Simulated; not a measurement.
## TiAl3: single-point calculation

- system: TiAl3 (I4/mmm, 4 atoms in the cell)
- method: DFT LDA, scalar-relativistic, plane waves, PAW, PAW set soft_1, no spin polarisation

The structure derives from a Materials Project entry. Figures and captions count atoms from 1; the log counts them from 0 in places.

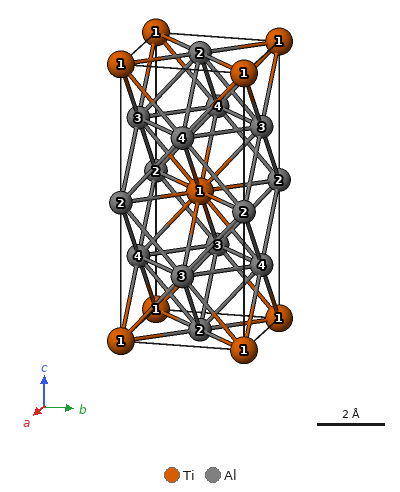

Figure 1. The structure (ball-and-stick view of the cell 2 times as large as that of the calculation, set on its symmetry axes, seen slightly off an axis; atoms are numbered from 1 in the order of the input). Near neighbours in the crystal (not all of them lie inside the picture): Ti has 12 Al at 2.70 to 2.87 Å; Al has 8 Al at 2.70 to 2.87 Å and 4 Ti at 2.70 to 2.87 Å.

### Summary

```tsv
quantity	value
outcome	converged
space group (tolerance 0.01 Å)	I4/mmm (139)
electrons treated	21
free energy	−3990.5979 eV
Fermi energy	9.433 eV
gap on the k-point mesh	none (metallic)
pressure	−3.51 GPa
largest force (length of the vector)	under 0.001 eV/Å
hardware	1 thread of Arm Neoverse V1, 24 GiB of memory available, shared host
wall time	2.4 s
peak memory	0.31 GiB
```

### Notes

Warnings of the run: the PAW datasets were made with another functional.

### Input file
```yaml
crystal:
  lattice:
    - [-1.9111067713, 1.9111067713, 4.2806687947]
    - [1.9111067713, -1.9111067713, 4.2806687947]
    - [1.9111067713, 1.9111067713, -4.2806687947]
  atoms:
    - { symbol: Ti, position: [0.0, 0.0, 0.0] }
    - { symbol: Al, position: [0.5, 0.5, 0.0] }
    - { symbol: Al, position: [0.75, 0.25, 0.5] }
    - { symbol: Al, position: [0.25, 0.75, 0.5] }
basis:
  ecutwfc: 420
kpoints:
  mp_grid: { grid: [6, 6, 6] }
hamiltonian:
  xc: lda
  pseudopotentials: { kind: paw, paw: { folder: soft_1 } }
scf:
  occupations: { method: gaussian, width: 0.1 }
output:
  forces: true
  stress: true
  eigenvalues: true
```

Run as:
```bash
dft run input.yaml --threads 1 --pin off --max-ram 3072MiB --backend cpu --events-out ev --progress --plain --runs-dir out
```

### Log
```
Warning: [file] the record states the generating functional pbe (its physics header spells it `PBE`), which answers neither for hamiltonian.xc's functional nor for the lda family's — results may be inconsistent (PPs are generated against a specific XC)
Warning: [file] the record states the generating functional pbe (its physics header spells it `PBE`), which answers neither for hamiltonian.xc's functional nor for the lda family's — results may be inconsistent (PPs are generated against a specific XC)
Engine: dft, aarch64-unknown-linux-gnu
Pseudopotentials: kind: paw
Pseudopotential: Ti, paw, valence charge 12, recommended cutoff 420 eV (normal), [file]
Pseudopotential: Al, paw, valence charge 3, recommended cutoff 420 eV (normal), [file]
Functional definition: SPW92
  exchange = slater_x
  correlation = pw_c
Crystal: 4 atoms, lattice volume = 62.538 Å³
Basis set: ecut = 420 eV, 1203 PW (Γ)
Bands: 15, of which v1, the nominal top of the filled ones, is band 11 counted from 1 (10 counted from 0)
Symmetry: 16 space group operations
Space group: I4/mmm (ITA 139), of the structure as read, at distance tolerance 4.0e-5 Å
k-points: 30 of 216
Non-local potential: Ti, projectors of the file, l = 0: 3, l = 1: 2, l = 2: 3, l = 3: 1
Non-local potential: Al, projectors of the file, l = 0: 2, l = 1: 2, l = 2: 1
PAW form: soft (Blöchl's): semilocal exchange-correlation on the pseudo side does not see the compensation charge
PAW frozen core: Ti, regenerated for the run's functional, and the local potential with it (the file was generated under x = pbe(κ = 0.804, μ = 0.2195149727645171), c = pbe(β = 0.06672455060314922))
PAW frozen core: Al, regenerated for the run's functional, and the local potential with it (the file was generated under x = pbe(κ = 0.804, μ = 0.2195149727645171), c = pbe(β = 0.06672455060314922))
PAW one-centre angular grid: Ti, 590 points (default); XC on 64 Gauss nodes
PAW one-centre angular grid: Al, 110 points (default); XC on 64 Gauss nodes
Initial density: superposition of atomic densities (chi_scale 0.1, normalization cell, long waves kept (reshape's long-wave potential 0.00 eV rms))
Initial wavefunctions: pseudopotential atomic-orbital guess
Functional: x = slater, c = lda
SCF iter   1: F=—  HF=-3990.958803 eV  |F-HF|=—  |Δ(HF+E_count)|=         —  Δρ=2.83e-2  dr2=6.20e-1  ethr=3.10e-3  ⟨swp⟩=5.4  Hψ=2331  notcnv=0
preconditioner: auto → Kerker (q_TF=auto, 2.275 Å⁻¹)  [metal: Δε(μ)=0.032 eV  Ē_g=5.515 eV  σ=0.100 eV  W_gap=0.18  n_scr=10 (ndim 8)  ℏωp=16.9 eV  f_vac=0.000  D(μ)=1.43/eV (n_scr^D=10)]
SCF iter   2: F=—  HF=-3990.739537 eV  |F-HF|=—  |Δ(HF+E_count)|=   2.19e-1  Δρ=1.77e-2  dr2=2.74e-1  ethr=2.95e-3  ⟨swp⟩=2.0  Hψ=799  notcnv=0  defer=3
SCF iter   3: F=—  HF=-3990.598944 eV  |F-HF|=—  |Δ(HF+E_count)|=   1.41e-1  Δρ=1.97e-3  dr2=2.26e-3  ethr=1.30e-3  ⟨swp⟩=2.4  Hψ=743  notcnv=0  defer=6
SCF iter   4: F=—  HF=-3990.597914 eV  |F-HF|=—  |Δ(HF+E_count)|=   1.03e-3  Δρ=5.41e-4  dr2=1.34e-4  ethr=1.07e-5  ⟨swp⟩=2.7  Hψ=726  notcnv=0  defer=6
SCF iter   5: F=—  HF=-3990.597857 eV  |F-HF|=—  |Δ(HF+E_count)|=   5.69e-5  Δρ=8.82e-5  dr2=7.01e-6  ethr=6.39e-7  ⟨swp⟩=2.0  Hψ=619  notcnv=0  defer=6
SCF iter   6: F=—  HF=-3990.597858 eV  |F-HF|=—  |Δ(HF+E_count)|=   5.50e-7  Δρ=1.39e-5  dr2=9.60e-8  ethr=4.76e-10  ⟨swp⟩=4.0  Hψ=1882  notcnv=0
SCF iter   7: F=-3990.597858 eV  HF=-3990.597858 eV  |F-HF|=2.84e-9  |Δ(HF+E_count)|=   2.14e-8  Δρ=2.77e-6  dr2=4.50e-9  ethr=4.57e-10  ⟨swp⟩=2.0  Hψ=1566  notcnv=0
SCF 1 converged in 7 iterations: F = -3990.597858 eV  dr2 = 4.50e-9
  greatest PAW one-centre occupation: 0.998 electrons in one spin orbital (limit 2), on the Ti atom at site 0 (counted from 0), in its partial waves of l = 0
SCF converged after 7 iterations
Free energy (F): -3990.597858 eV
Harris-Foulkes:  -3990.597858 eV  (|F-HF|=2.84e-9)
Internal energy: -3990.591474 eV  (E = F + TS)
E sigma→0 (E₀):  -3990.594666 eV
Entropy (-TS):   -0.006384 eV (-1.596 meV/atom)
Fermi energy:    9.433213 eV
--- Per-component energies (eV) ---
  E_band       = -152.814773
  E_kinetic    = 351.128972
  E_local      = -1252.317819  (includes V_loc(G=0)·N_el)
  E_nonlocal   = 98.436369
  E_hartree    = 535.911005
  E_xc         = -228.699934
  E_vxc        = -235.243606  (∫ρ·V_xc dr)
  E_paw        = -2330.152320  (= ΣΔE_a)
  E_vpaw       = -186.638603  (= ΣTr[D̂ρ^β])
  E_aug_tail   = -0.000092  (compensation charges beyond the density's cutoff)
  E_ewald      = -1165.390755
  E_core_change = 0.493100  (= ΣΔE_core)
  E_smearing   = -0.006384  (= −TS)
  E_closure    = -0.000000  (closes the sum)
  Σ components = -3990.597858   (vs F -3990.597858, Δ=0.00e0)
--- Forces (eV/Å), atoms counted from 1 ---
  atom   1  Ti    -0.00000000     0.00000000     0.00000000
  atom   2  Al    -0.00000000     0.00000000     0.00000000
  atom   3  Al     0.00000000     0.00000000     0.00000000
  atom   4  Al     0.00000000     0.00000000     0.00000000
  max |Σ_I F_I| component: 1.91e-17 eV/Å
--- Stress (GPa, compression-positive) ---
       -3.750888       0.000000      -0.000000
        0.000000      -3.750888      -0.000000
        0.000000       0.000000      -3.026100
  P = ⅓ Tr σ = -3.5093 GPa (-35.093 kbar)
--- Band table (eV; the first three rows and the last of 30) ---
  k-point 0: bands = ["-46.4265", "-23.0608", "-23.0608", "-22.9683", "-0.6440", "6.5512", "6.8546", "8.0020", "8.2090", "8.2090", "10.2430", "11.1974", "11.1974", "11.7386", "11.8206"]
  k-point 1: bands = ["-46.4258", "-23.0680", "-23.0670", "-22.9673", "-0.0693", "6.5252", "6.9477", "6.9916", "7.5432", "8.2393", "8.5703", "11.3173", "11.5243", "11.5541", "12.5348"]
  k-point 2: bands = ["-46.4245", "-23.0807", "-23.0793", "-22.9652", "1.5660", "5.5470", "5.9720", "6.2216", "6.9763", "7.9382", "8.3210", "10.7115", "11.4977", "11.7382", "12.2443"]
  k-point 29: bands = ["-46.4264", "-23.0611", "-23.0611", "-22.9715", "0.9806", "1.8650", "7.4016", "8.5435", "8.5435", "9.2031", "10.1162", "10.1162", "10.3608", "12.5195", "14.1037"]
```

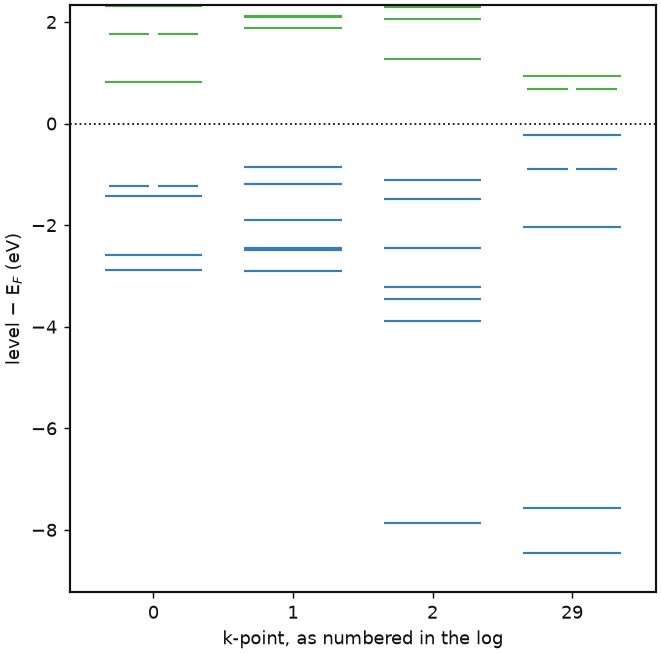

Figure 2. Kohn–Sham levels near the Fermi level (dotted) at the few k-points that the log prints; levels within 0.02 eV of each other stand side by side. The system is metallic on the full mesh.
